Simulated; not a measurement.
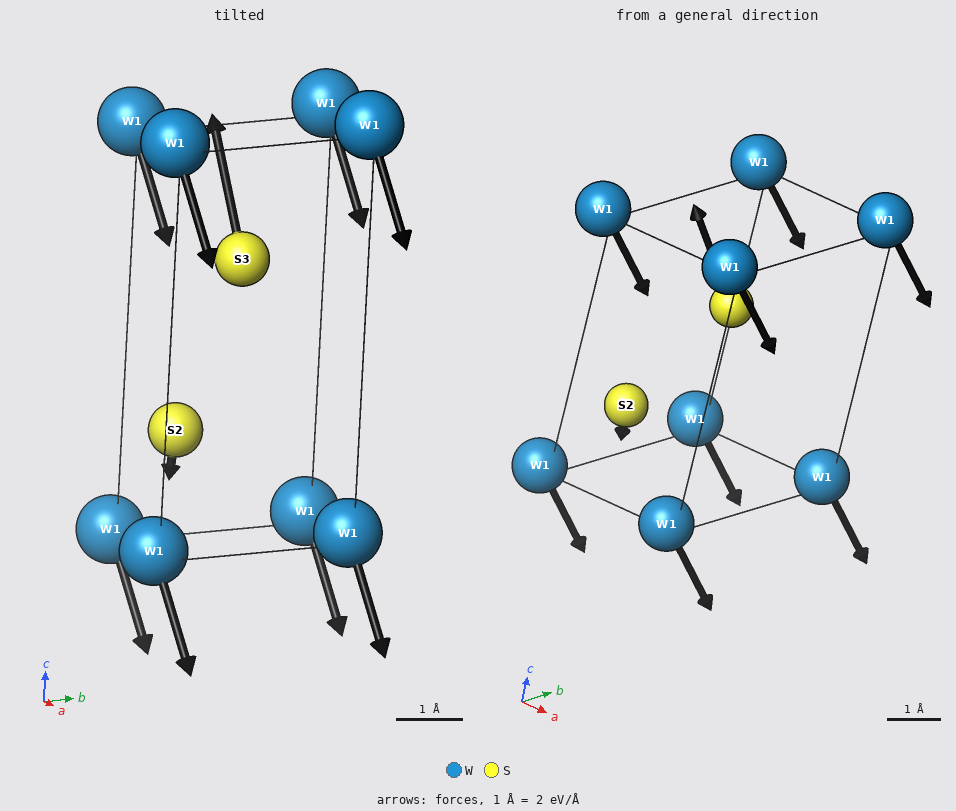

The figure gives a spheres-only picture of the atoms, viewed slightly off an axis and from a general direction. The wireframe shows the cell (the run's own, in a reduced setting). The arrows are the computed forces on the atoms.

System: WS$_{2}$. The calculation used DFT PBEsol, scalar-relativistic, plane waves, PAW, with a cutoff energy of 420 eV, k-points about 0.19 Å⁻¹ apart, Gaussian smearing of 0.05 eV, no spin polarisation.

Has this structure been optimised to equilibrium?

Answer. No. The atoms still feel forces of up to about 3.8 eV/Å, far above a usual threshold of 0.01 to 0.03 eV/Å.

Identify the atom with the maximum force.

Answer. S3, about 3.8 eV/Å.

The model was built from a structure as deposited in the Crystallography Open Database. The cell was then strained or its atoms displaced on purpose. The program was used for an electronic-structure calculation on it.

The PBEsol single point behind this (3 atoms in its input) took 45 s (wall time) on one thread of Intel Xeon Platinum 8488C (Sapphire Rapids), with a peak memory of 1.1 GiB. The host was shared, and the program was a development build.
